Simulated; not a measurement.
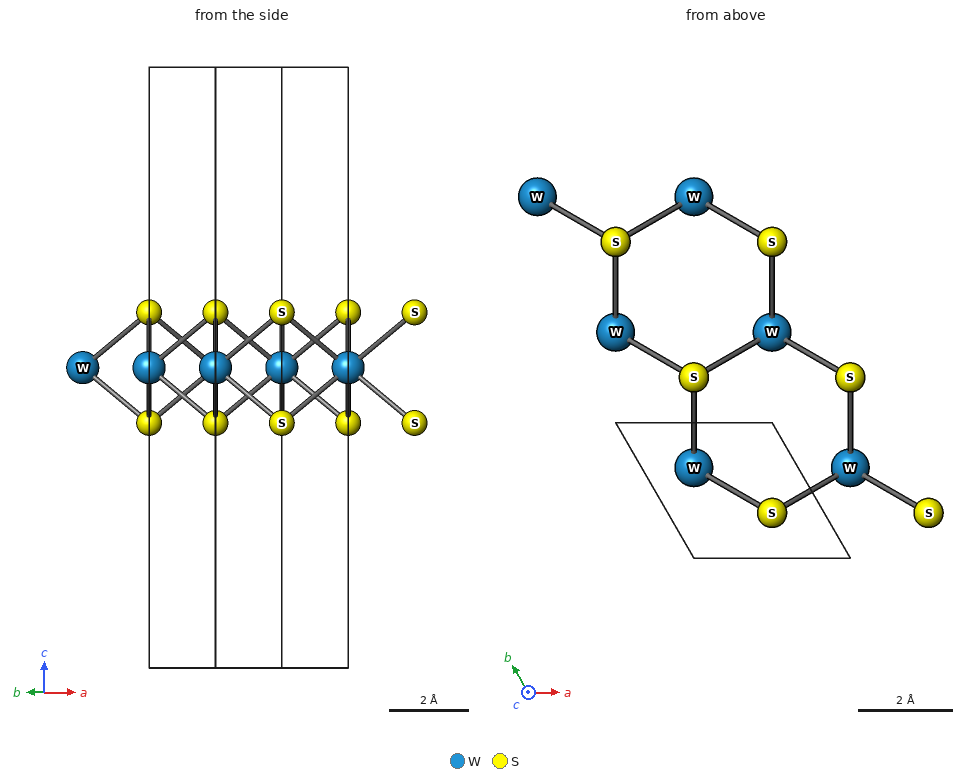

A ball-and-stick picture of a periodic sheet, seen from the side and from above. The surface normal points up in side views; the box is the simulation cell. 2×3 cells are drawn in the plane, with atoms at the edges repeated.

The cell holds 1 W, 2 S.

> Name the terminations.

The top face ends in S, the bottom face in S. The two faces are alike.

> What is the thickness of the slab?

About 2.8 Å from the lowest to the highest atom, with about 12 Å of vacuum to the next image.

> Name the atomic layers in order from the top face down.

Three planes: S / W / S.

> Describe the coordination and connectivity.

Each W atom is coordinated by six S in a distorted trigonal prismatic arrangement at about 2.4 Å. S is linked to three W in a trigonal pyramidal arrangement at about 2.4 Å. Not all metal-metal contacts are counted. The bonds build WS2 layers parallel to the surface.

The initial geometry was a structure listed in the Materials Project. The cell was then strained or its atoms displaced on purpose. An electronic-structure calculation with the program was run on it.

At this level of theory the run's own cell isn't at rest (forces up to 2.0 eV/Å), so its distances can differ from those at equilibrium, the more so the softer the solid.

Time and hardware: the PBEsol single point behind this (3 atoms in its input) took 4.8 s of wall time on one thread of Intel Xeon 6975P-C (Granite Rapids), with a peak memory of 0.41 GiB. Command: `dft run input.yaml --threads 1 --pin off --max-ram 2560MiB --backend cpu --events-out ev --progress --plain --runs-dir out`. The host was shared with other jobs. The program was a development build.
